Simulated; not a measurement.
# Energy along a hop: V_F in NaBF₄

An F vacancy in NaBF₄ (Cmcm), in a supercell of 48 atoms. A path for an F atom between two relaxed sites was found by the nudged elastic band method with seven images, the highest of which climbs to the saddle (PBEsol). Points are images; the line only guides the eye.

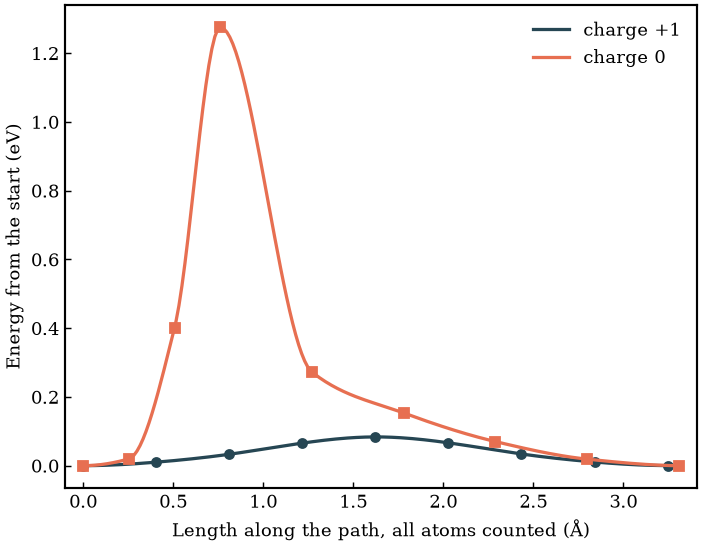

The hop is easiest in charge state +1 and hardest in 0. The barrier in charge state +1 is 0.08 eV, the same both ways to within 0.01 eV. At the highest image the moving F atom is 1.31 Å from its nearest neighbour, a B atom, against 1.32 Å at the start. The barrier in charge state 0 is 1.28 eV, the same both ways to within 0.01 eV. With an assumed attempt frequency of 10¹³ per second, that means about 8.8 × 10¹¹ hops per second at 400 K in charge state +1. No image-charge correction is applied; it largely cancels along a path at fixed charge. Whether NaBF₄ takes this structure at room conditions isn't tested here.

Values given without a source come from calculations.

Measured cost of the runs behind these results (nudged elastic band, Na8B8F31, 47 atoms, k-mesh 1×1×1, cutoff 420 eV), all on 4 threads of Intel Xeon Platinum 8488C (Sapphire Rapids), shared host:

| level | charge | wall time |
| --- | --- | --- |
| PBEsol | +1 | 1.8 min |
| PBEsol, spin-polarised | 0 | 16 min |
